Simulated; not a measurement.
# Relaxation around Zr on the Mg site in MgO

Zr on the Mg site in MgO, a crystal with space group Fm3̄m: neutral, in a supercell of 54 atoms whose total spin moment was set to 2 μB. The atoms were relaxed with r²SCAN.

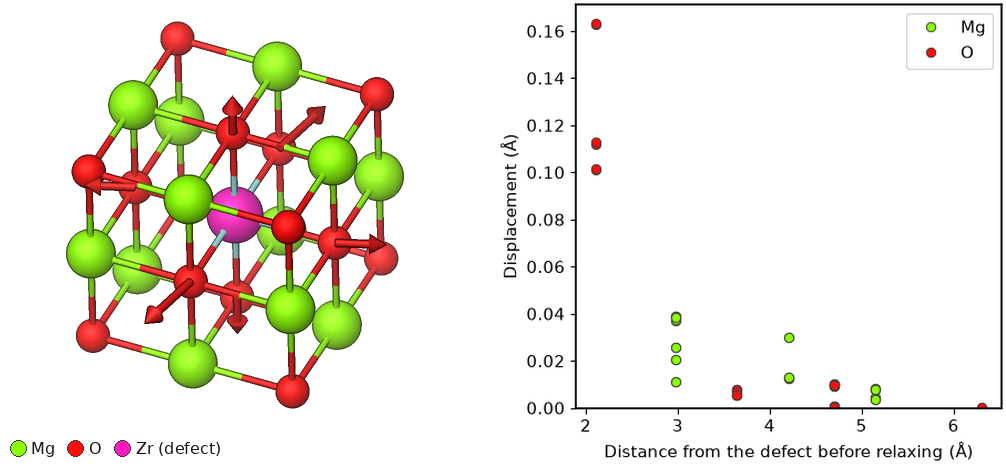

Left: the surroundings of the defect before relaxing, with arrows 9 times as long as the displacements. Right: how far each other atom moves.

The nearest neighbours of the Zr atom are six O. Their distance from it grows from 2.10 to 2.23 Å on average. The largest displacement of another atom is 0.16 Å; beyond 4.5 Å, half the shortest distance between a defect and its periodic image, no atom moves by more than 0.02 Å.

Run time: 5.9 min on 4 threads of Arm Neoverse V1, shared host (relaxation of atoms, r2SCAN, spin-polarised, Mg26ZrO27, 54 atoms, k-mesh 1×1×1, cutoff 500 eV).
